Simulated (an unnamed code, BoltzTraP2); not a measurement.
# MnF2: deformation potentials from strained cells

What does a small strain do to the gap and valleys of MnF2?

Method: DFT PBEsol+U, scalar-relativistic, plane waves, PAW, in the unnamed code.

In doubt: warnings of the run leave room for a lower electronic state (steps 2, 4, 5, 6, 7, 8), so energies may not be the lowest and differences between runs may mislead.

**1. Starting point**

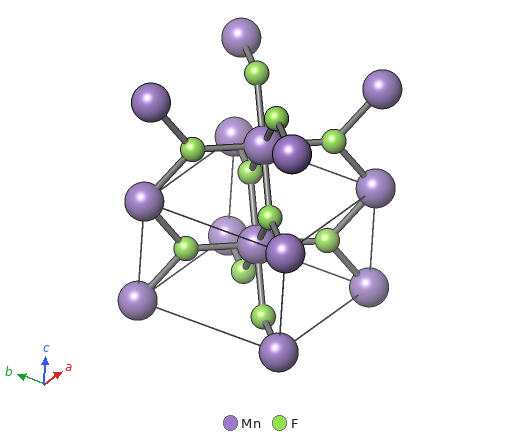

The cell as given, from a free direction (manganese light purple, fluorine green). 1×1×2 cells are drawn. Some periodic images of atoms are drawn too.

As a file:

```cif
data_structure
_symmetry_space_group_name_H-M 'P 1'
_symmetry_Int_Tables_number 1
_cell_length_a 4.8738
_cell_length_b 4.8738
_cell_length_c 3.3107
_cell_angle_alpha 90.000
_cell_angle_beta 90.000
_cell_angle_gamma 90.000
_cell_volume 78.64
loop_
_atom_site_label
_atom_site_type_symbol
_atom_site_fract_x
_atom_site_fract_y
_atom_site_fract_z
_atom_site_occupancy
Mn1 Mn 0.00000 0.00000 0.00000 1
Mn2 Mn 0.50000 0.50000 0.50000 1
F3 F 0.30530 0.30530 0.00000 1
F4 F 0.19470 0.80530 0.50000 1
F5 F 0.69470 0.69470 0.00000 1
F6 F 0.80530 0.19470 0.50000 1
```

**2. Run at the given cell**

The cell keeps its given size, so that the results do not carry the functional's error in volume. The ions relax in it.

The input, input.yaml:

```yaml
crystal:
  lattice:
    - [4.8738, 0.0, 0.0]
    - [0.0, 4.8738, 0.0]
    - [0.0, 0.0, 3.3107]
  atoms:
    - { symbol: Mn, position: [0.0, 0.0, 0.0], spin: 4.65 }
    - { symbol: Mn, position: [0.5, 0.5, 0.5], spin: 4.65 }
    - { symbol: F, position: [0.3053, 0.3053, 0.0] }
    - { symbol: F, position: [0.1947, 0.8053, 0.5] }
    - { symbol: F, position: [0.6947, 0.6947, 0.0] }
    - { symbol: F, position: [0.8053, 0.1947, 0.5] }
kpoints:
  mp_grid: { grid: [6, 6, 8] }
hamiltonian:
  xc: pbesol
  hubbard: { sites: [{ species: Mn, l: d, u_eff: 3.9 }] }
scf:
  occupations: { method: gaussian, width: 0.02 }
output:
  forces: true
  stress: true
  eigenvalues: true
  populations: true
  write_density: true
  write_potential: true
  elf: true
  volumetric_format: npy
magnetization:
  spin_polarized: true
relax:
  adjacent_minimum: "off"
  f_tol: 0.001
  max_steps: 60
```

Run with:

```
dft run input.yaml --threads 4 --pin off --max-ram 16384MiB --backend cpu --events-out ev --progress --plain --runs-dir out
```

Numbers of over 12 decimals in the logs are rounded to 6 here.

Log:

```text
[...]
- { symbol: F, position: [0.694836, 0.694836, 0.0] }
    - { symbol: F, position: [0.805164, 0.194836, 0.500000] }
--- Löwdin populations: 6 sites ---
  site symbol       q [e]    m [muB]
     0     Mn     13.5629     4.8035
     1     Mn     13.5629     4.8035
     2      F      7.6662     0.0866
     3      F      7.6662     0.0866
     4      F      7.6662     0.0866
     5      F      7.6662     0.0866
  spilling = 0.003608 (of n_electrons = 58.000000)
[key lines of the parts left out:]
SCF converged after 5 iterations
Magnetization: 10.0000 μB (34.0000 up, 24.0000 down)
Free energy (F): -10940.513484 eV
Fermi energy:    7.061860 eV
P = ⅓ Tr σ = 1.4959 GPa (14.959 kbar)
```

Elapsed: 16 s, on 4 threads of Arm Neoverse V2, shared host; peak memory 0.63 GiB.

No atom moved by 0.005 Å in the relaxation.

Numbers from this step:

```
free energy                         : -10940.5135 eV
magnetization                       : 10.000 μB
absolute magnetization              : 10.00 μB
site moments                        : 4.226, 4.226, 0.06878, 0.06878, 0.06878, 0.06878 μB
pressure                            : 1.496 GPa
energy per atom                     : -1823.4189 eV
volume per atom                     : 13.11 Å³
gap by spin                         : 2.254, 6.202 eV
VBM k                               : 0, 0, 0
CBM k                               : 0, 0, 0
gap on the ground-state mesh        : 2.254 eV
direct gap on the ground-state mesh : 2.254 eV
```

**3. Effective masses**

The curvature is taken from levels at small steps around each extremum, in 13 directions and at two step lengths.

The input, input.yaml:

```yaml
crystal:
  lattice:
    - [4.8738, 0.0, 0.0]
    - [0.0, 4.8738, 0.0]
    - [0.0, 0.0, 3.3107]
  atoms:
    - { symbol: Mn, position: [0.0, 0.0, 0.0], spin: 4.65 }
    - { symbol: Mn, position: [0.5, 0.5, 0.5], spin: 4.65 }
    - { symbol: F, position: [0.3051638658, 0.3051638658, 0.0] }
    - { symbol: F, position: [0.1948361342, 0.8051638658, 0.5] }
    - { symbol: F, position: [0.6948361342, 0.6948361342, 0.0] }
    - { symbol: F, position: [0.8051638658, 0.1948361342, 0.5] }
kpoints:
  mp_grid: { grid: [6, 6, 8] }
hamiltonian:
  xc: pbesol
  hubbard: { sites: [{ species: Mn, l: d, u_eff: 3.9 }] }
scf:
  occupations: { method: gaussian, width: 0.01 }
  n_extra_bands: 12
output:
  eigenvalues: true
  populations: true
  eigenstates:
    kpoints:
      - [0.0, 0.0, 0.0]
      - [0.006205515, 0.0, 0.0]
      - [0.0, 0.006205515, 0.0]
      - [0.0, 0.0, 0.004215314]
      - [0.004387962, 0.004387962, 0.0]
      - [0.004387962, -0.004387962, 0.0]
      - [0.004387962, 0.0, 0.002980677]
      - [0.004387962, 0.0, -0.002980677]
      [... 151 more points cut here ...]
magnetization:
  spin_polarized: true
checkpoint:
  read: start.run
  write: ck
  compress: false
  write_wavefunctions: false
  write_every: 100000
```

Log:

```text
[...]
k-point 49 ↓: bands = [... 25 lower, 11.0493, 11.0674, 11.0674, 11.3038, 11.3038, 11.6434, 11.6434, 11.9629, ... 8 higher]
Occupation matrices written to <dir>
--- Löwdin populations: 6 sites ---
  site symbol       q [e]    m [muB]
     0     Mn     13.5629     4.8035
     1     Mn     13.5629     4.8035
     2      F      7.6662     0.0866
     3      F      7.6662     0.0866
     4      F      7.6662     0.0866
     5      F      7.6662     0.0866
  spilling = 0.003608 (of n_electrons = 58.000000)
[key lines of the parts left out:]
SCF converged after 2 iterations
Magnetization: 10.0000 μB (34.0000 up, 24.0000 down)
Free energy (F): -10940.513598 eV
Fermi energy:    7.061883 eV
```

It took 12 s on 4 threads; peak memory 0.85 GiB.

This step gave:

* free energy: -10940.5136 eV
* site moments: 4.226, 4.226, 0.06877, 0.06877, 0.06877, 0.06877 μB
* gap: 2.254 eV
* least direct gap at the extrema: 2.254 eV

Principal masses from central differences at 0.008 and 0.03 1/Å; none where several bands meet, where no mass tensor could be fitted or where the gap at the point is too small for a parabola. Band extrema:

```tsv
band	point	k1	k2	k3	valleys in the zone	degeneracy	E - E_VBM (eV)	direct gap there (eV)	m1 (m_e)	m2 (m_e)	m3 (m_e)	DOS mass of one valley (m_e)	conductivity mass (m_e)	non-parabolicity (1/eV)
conduction	Γ	0	0	0	1	1	2.254	2.254	0.457	0.487	0.487	0.477	0.477	-
valence	Γ	0	0	0	1	1	0	2.254	1.69	1.69	1.79	1.73	1.73	-
valence	R	0	-0.5	-0.5	2	2	-0.3239	5.168	-	-	-	-	-	-
```

The refined gap is 2.254 eV, within a few meV of the value on the ground-state mesh.

**4. Strained cell: uniform, +0.5 %**

Uniform scaling of the cell gives the volume potentials and the stiffness against it.

The cell differs from the one that the last finished run ended in (a 4.874 → 4.898 Å, b 4.874 → 4.898 Å, c 3.311 → 3.327 Å).

The input, input.yaml:

```yaml
crystal:
  lattice:
    - [4.898169, 0.0, 0.0]
    - [0.0, 4.898169, 0.0]
    - [0.0, 0.0, 3.3272535]
  atoms:
    - { symbol: Mn, position: [0.0, 0.0, 0.0], spin: 4.65 }
    - { symbol: Mn, position: [0.5, 0.5, 0.5], spin: 4.65 }
    - { symbol: F, position: [0.3051638658, 0.3051638658, 0.0] }
    - { symbol: F, position: [0.1948361342, 0.8051638658, 0.5] }
    - { symbol: F, position: [0.6948361342, 0.6948361342, 0.0] }
    - { symbol: F, position: [0.8051638658, 0.1948361342, 0.5] }
kpoints:
  mp_grid: { grid: [4, 4, 6] }
hamiltonian:
  xc: pbesol
  hubbard: { sites: [{ species: Mn, l: d, u_eff: 3.9 }] }
scf:
  occupations: { method: gaussian, width: 0.01 }
  n_extra_bands: 8
output:
  forces: true
  stress: true
  eigenvalues: true
  populations: true
  eigenstates: { kpoints: [[0.0, 0.0, 0.0], [0.0, 0.0, 0.0]] }
  write_potential: true
  volumetric_format: npy
magnetization:
  spin_polarized: true
relax:
  adjacent_minimum: "off"
  f_tol: 0.002
  max_steps: 30
```

Log:

```text
[...]
- { symbol: F, position: [0.694512, 0.694512, 0] }
    - { symbol: F, position: [0.805488, 0.194512, 0.5] }
--- Löwdin populations: 6 sites ---
  site symbol       q [e]    m [muB]
     0     Mn     13.5583     4.8089
     1     Mn     13.5583     4.8089
     2      F      7.6681     0.0839
     3      F      7.6681     0.0839
     4      F      7.6681     0.0839
     5      F      7.6681     0.0839
  spilling = 0.003639 (of n_electrons = 58.000000)
[key lines of the parts left out:]
SCF converged after 5 iterations
Magnetization: 10.0000 μB (34.0000 up, 24.0000 down)
Free energy (F): -10940.519360 eV
Fermi energy:    6.808181 eV
P = ⅓ Tr σ = 0.0607 GPa (0.607 kbar)
```

Elapsed: 7.3 s, on 4 threads; peak memory 0.49 GiB; 27 s of CPU time.

Hardly anything moved in the relaxation; the energy changed by under 0.2 meV an atom.

A gap read on the k-mesh alone can miss the band edges.

From the run's Fermi level; bands 1 to 58 are filled; both spin channels merged, filled and empty levels each in order. Levels at the listed points:

```tsv
k1	k2	k3	band 56 (eV)	band 57 (eV)	band 58 (eV)	band 59 (eV)	band 60 (eV)	band 61 (eV)
0	0	0	-1.718	-1.718	-1.142	1.142	2.132	3.588
0	0	0	-1.718	-1.718	-1.142	1.142	2.132	3.588
```

The pressure is 0.06 GPa.

**5. Strained cell: uniform, -0.5 %**

The opposite sign, so that central differences cancel the even orders.

The cell differs from the one that the last finished run ended in (a 4.898 → 4.849 Å, b 4.898 → 4.849 Å, c 3.327 → 3.294 Å).

Edit input.yaml of step 4 so:

```diff
@@ -2,5 +2,5 @@
   lattice:
-    - [4.898169, 0.0, 0.0]
-    - [0.0, 4.898169, 0.0]
-    - [0.0, 0.0, 3.3272535]
+    - [4.849431, 0.0, 0.0]
+    - [0.0, 4.849431, 0.0]
+    - [0.0, 0.0, 3.2941465]
   atoms:
```

Log:

```text
[...]
Crystal: 6 atoms, lattice volume = 77.468 Å³
Basis set: ecut = 420 eV, 1511 PW (Γ), exchange–correlation on 72×72×48 points (8 copies of the dense FFT grid, shifted against one another)
Bands: 37, of which v1, the nominal top of the filled ones, is band 29 counted from 1 (28 counted from 0)
[...]
- { symbol: F, position: [0.695131, 0.695131, 0] }
    - { symbol: F, position: [0.804869, 0.195131, 0.500000] }
--- Löwdin populations: 6 sites ---
  site symbol       q [e]    m [muB]
     0     Mn     13.5675     4.7979
     1     Mn     13.5675     4.7979
     2      F      7.6643     0.0895
     3      F      7.6643     0.0895
     4      F      7.6643     0.0895
     5      F      7.6643     0.0895
  spilling = 0.003579 (of n_electrons = 58.000000)
[key lines of the parts left out:]
SCF converged after 5 iterations
Magnetization: 10.0000 μB (34.0000 up, 24.0000 down)
Free energy (F): -10940.497215 eV
Fermi energy:    7.320853 eV
P = ⅓ Tr σ = 3.0425 GPa (30.425 kbar)
```

It took 7.6 s on 4 threads; peak memory 0.48 GiB; 27 s of CPU time.

No atom moved by 0.005 Å in the relaxation.

From the run's Fermi level; bands 1 to 58 are filled; both spin channels merged, filled and empty levels each in order. Levels at the listed points:

```tsv
k1	k2	k3	band 56 (eV)	band 57 (eV)	band 58 (eV)	band 59 (eV)	band 60 (eV)	band 61 (eV)
0	0	0	-1.745	-1.745	-1.113	1.113	2.08	3.473
0	0	0	-1.745	-1.745	-1.113	1.113	2.08	3.473
```

The pressure is 3.04 GPa.

**6. Strained cell: along x, +0.5 %**

A stretch along x gives the potentials and stresses for that axis.

The cell differs from the one that the last finished run ended in (a 4.849 → 4.898 Å, b 4.849 → 4.874 Å, c 3.294 → 3.311 Å).

Edit input.yaml of step 5 so:

```diff
@@ -2,5 +2,5 @@
   lattice:
-    - [4.849431, 0.0, 0.0]
-    - [0.0, 4.849431, 0.0]
-    - [0.0, 0.0, 3.2941465]
+    - [4.898169, 0.0, 0.0]
+    - [0.0, 4.8738, 0.0]
+    - [0.0, 0.0, 3.3107]
   atoms:
```

Log:

```text
[...]
Crystal: 6 atoms, lattice volume = 79.035 Å³
Basis set: ecut = 420 eV, 1527 PW (Γ), exchange–correlation on 72×72×48 points (8 copies of the dense FFT grid, shifted against one another)
Bands: 37, of which v1, the nominal top of the filled ones, is band 29 counted from 1 (28 counted from 0)
Symmetry: 8 space group operations
[...]
- { symbol: F, position: [0.805164, 0.194836, 0.500000] }
--- Löwdin populations: 6 sites ---
  site symbol       q [e]    m [muB]
     0     Mn     13.5615     4.8051
     1     Mn     13.5615     4.8051
     2      F      7.6668     0.0858
     3      F      7.6668     0.0858
     4      F      7.6668     0.0858
     5      F      7.6668     0.0858
  spilling = 0.003618 (of n_electrons = 58.000000)
[key lines of the parts left out:]
SCF converged after 3 iterations
Magnetization: 10.0000 μB (34.0000 up, 24.0000 down)
Free energy (F): -10940.516638 eV
Fermi energy:    6.976570 eV
P = ⅓ Tr σ = 1.0377 GPa (10.377 kbar)
```

It took 8.8 s on 4 threads; peak memory 0.55 GiB; 30 s of CPU time.

Hardly anything moved in the relaxation; the energy changed by under 0.2 meV an atom.

From the run's Fermi level; bands 1 to 58 are filled; both spin channels merged, filled and empty levels each in order. Levels at the listed points:

```tsv
k1	k2	k3	band 56 (eV)	band 57 (eV)	band 58 (eV)	band 59 (eV)	band 60 (eV)	band 61 (eV)
0	0	0	-1.727	-1.724	-1.133	1.133	2.119	3.546
0	0	0	-1.727	-1.724	-1.133	1.133	2.119	3.546
```

**7. Strained cell: along x, -0.5 %**

The same strain reversed: the difference of the two runs gives the linear term.

The cell differs from the one that the last finished run ended in (a 4.898 → 4.849 Å).

Edit input.yaml of step 6 so:

```diff
@@ -2,3 +2,3 @@
   lattice:
-    - [4.898169, 0.0, 0.0]
+    - [4.849431, 0.0, 0.0]
     - [0.0, 4.8738, 0.0]
```

Log:

```text
[...]
Crystal: 6 atoms, lattice volume = 78.249 Å³
Basis set: ecut = 420 eV, 1515 PW (Γ), exchange–correlation on 72×72×48 points (8 copies of the dense FFT grid, shifted against one another)
Bands: 37, of which v1, the nominal top of the filled ones, is band 29 counted from 1 (28 counted from 0)
Symmetry: 8 space group operations
[...]
- { symbol: F, position: [0.8051638658, 0.1948361342, 0.500000] }
--- Löwdin populations: 6 sites ---
  site symbol       q [e]    m [muB]
     0     Mn     13.5643     4.8018
     1     Mn     13.5643     4.8018
     2      F      7.6657     0.0875
     3      F      7.6657     0.0875
     4      F      7.6657     0.0875
     5      F      7.6657     0.0875
  spilling = 0.003599 (of n_electrons = 58.000000)
[key lines of the parts left out:]
SCF converged after 3 iterations
Magnetization: 10.0000 μB (34.0000 up, 24.0000 down)
Free energy (F): -10940.509383 eV
Fermi energy:    7.147876 eV
P = ⅓ Tr σ = 1.9660 GPa (19.660 kbar)
```

Run time: 8.9 s. Hardware: 4 threads; peak memory 0.54 GiB.

Hardly anything moved in the relaxation; the energy changed by under 0.2 meV an atom.

From the run's Fermi level; bands 1 to 58 are filled; both spin channels merged, filled and empty levels each in order. Levels at the listed points:

```tsv
k1	k2	k3	band 56 (eV)	band 57 (eV)	band 58 (eV)	band 59 (eV)	band 60 (eV)	band 61 (eV)
0	0	0	-1.74	-1.736	-1.121	1.121	2.094	3.516
0	0	0	-1.74	-1.736	-1.121	1.121	2.094	3.516
```

**8. Strained cell: along z, +0.5 %**

A stretch along z gives the potentials and stresses for that axis.

The cell differs from the one that the last finished run ended in (a 4.849 → 4.874 Å, c 3.311 → 3.327 Å).

Edit input.yaml of step 7 so:

```diff
@@ -2,5 +2,5 @@
   lattice:
-    - [4.849431, 0.0, 0.0]
+    - [4.8738, 0.0, 0.0]
     - [0.0, 4.8738, 0.0]
-    - [0.0, 0.0, 3.3107]
+    - [0.0, 0.0, 3.3272535]
   atoms:
```

Log:

```text
[...]
Crystal: 6 atoms, lattice volume = 79.035 Å³
Basis set: ecut = 420 eV, 1519 PW (Γ), exchange–correlation on 72×72×48 points (8 copies of the dense FFT grid, shifted against one another)
Bands: 37, of which v1, the nominal top of the filled ones, is band 29 counted from 1 (28 counted from 0)
[...]
- { symbol: F, position: [0.694526, 0.694526, 0] }
    - { symbol: F, position: [0.805474, 0.194526, 0.500000] }
--- Löwdin populations: 6 sites ---
  site symbol       q [e]    m [muB]
     0     Mn     13.5610     4.8058
     1     Mn     13.5610     4.8058
     2      F      7.6670     0.0855
     3      F      7.6670     0.0855
     4      F      7.6670     0.0855
     5      F      7.6670     0.0855
  spilling = 0.003620 (of n_electrons = 58.000000)
[key lines of the parts left out:]
SCF converged after 5 iterations
Magnetization: 10.0000 μB (34.0000 up, 24.0000 down)
Free energy (F): -10940.516212 eV
Fermi energy:    6.977122 eV
P = ⅓ Tr σ = 0.9421 GPa (9.421 kbar)
```

Wall time 7.9 s (4 threads); peak memory 0.49 GiB; 28 s of CPU time.

(Part 1 of 2 ends here.)

[Launcher and loader lines and one remark on files are left out of these logs.]

[Logs are printed without paths, hosts, clocks, repeated set-up lines and the standing remarks that a program may print on its own settings, such as how far it seeks lower states.]

[Hosts, paths, dates, database ids (printed as entryN), source tags and the programs' standing remarks are cut or masked in the printed files.]
